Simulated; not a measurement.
# MnPt₃: electron bands by spin

MnPt₃, cubic, space group Pm3̄m (No. 221), a = 3.900 Å. An LDA calculation by the program (a plane-wave cutoff of 420 eV and 10 × 10 × 10 k-points). The cell of 4 atoms carries a moment of 4.15 μB. Zero is the Fermi level, the same for both spins.

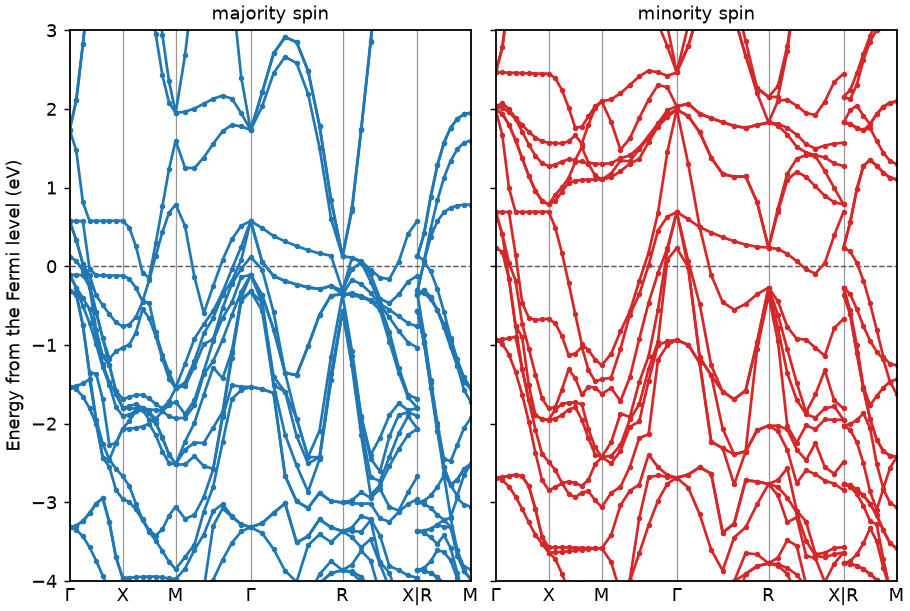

Five majority bands cross the Fermi level. Five minority bands cross the Fermi level. The bands are those of this one magnetic state; whether another order of the moments lies lower isn't tested here. No spin–orbit coupling is included, which for Pt changes the bands noticeably.

Measured cost: 20 s on 4 threads of AMD EPYC 9R14 (Zen 4), shared host (SCF, states at listed k-points, bands and DOS, LDA, spin-polarised, MnPt3, 4 atoms, k-mesh 10×10×10, cutoff 420 eV, dense mesh 12×12×12).
